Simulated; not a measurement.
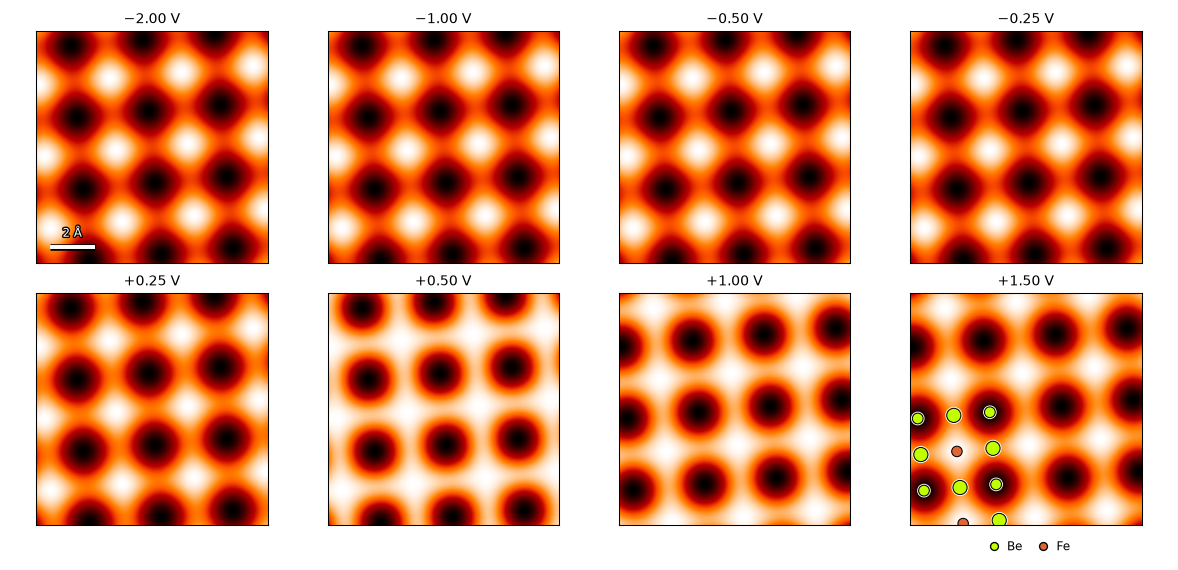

Constant-current images of Be3Fe(100) (Pm-3m bulk, the cell from a database of computed structures, not from a measurement, 9 atomic planes (those closer than 0.6 Å count as one), 13 Å, Be-terminated, slab composition Be7Fe2) at 8 sample biases, each on its own colour scale; the last has the atoms seen from above drawn over one corner (deeper ones smaller).

The STM signal is simulated in the Tersoff–Hamann approximation. Bias windows are sharp sums over the levels of the k mesh.

Level of theory: DFT PBE, scalar-relativistic, plane waves, PAW. Cutoff 420 eV, 15 × 15 k-points, Gaussian smearing 0.1 eV, dipole correction. The slab is a cut without reconstruction beyond its cell, at the source's lattice constants, with its lower half held fixed and the rest relaxed. Collinear spin, net moment 5.2 μB a cell; the stability of this spin state wasn't checked. The run warns that the functional's potential is rough in the thin density of the vacuum, where the tip is; weak contrasts and barriers may feel it.

> How do the images change with bias?

```json
{"bias": "−2.00 V", "set point (e/Å³)": "6.5 × 10⁻⁴", "corrugation": "21 pm", "brightest over": "Be atoms 1.5 Å below the top plane"}
{"bias": "−1.00 V", "set point (e/Å³)": "5.6 × 10⁻⁴", "corrugation": "23 pm", "brightest over": "Be atoms 1.5 Å below the top plane"}
{"bias": "−0.50 V", "set point (e/Å³)": "3.6 × 10⁻⁴", "corrugation": "24 pm", "brightest over": "Be atoms 1.5 Å below the top plane"}
{"bias": "−0.25 V", "set point (e/Å³)": "1.0 × 10⁻⁴", "corrugation": "15 pm", "brightest over": "Be atoms 1.5 Å below the top plane"}
{"bias": "+0.25 V", "set point (e/Å³)": "9.4 × 10⁻⁵", "corrugation": "5 pm", "brightest over": "Be atoms 1.5 Å below the top plane"}
{"bias": "+0.50 V", "set point (e/Å³)": "2.1 × 10⁻⁴", "corrugation": "4 pm", "brightest over": "Be atoms 1.5 Å below the top plane"}
{"bias": "+1.00 V", "set point (e/Å³)": "4.5 × 10⁻⁴", "corrugation": "6 pm", "brightest over": "sites above the Fe atoms 1.6 Å below the top plane"}
{"bias": "+1.50 V", "set point (e/Å³)": "7.4 × 10⁻⁴", "corrugation": "9 pm", "brightest over": "sites above the Fe atoms 1.6 Å below the top plane"}
```

The slab has states at the Fermi level, so this model gives a current down to small biases. Its work function (top face) is 4.75 eV.

The weakest contrasts here depend on the k mesh and on the tip.

Of two timed runs behind this (inputs of 18 atoms), the shorter took 7 min of wall time and the longer 7.4 min, on 2 threads of Intel Xeon at 2.5 GHz (Skylake/Cascade Lake). For example: PBE relaxation, 7.4 min. Launch command: `dft run input.yaml --threads 2 --pin off --max-ram 4423MiB --backend cpu --events-out ev --progress --plain --runs-dir out`. The hosts were shared with other jobs. The program was a development build.
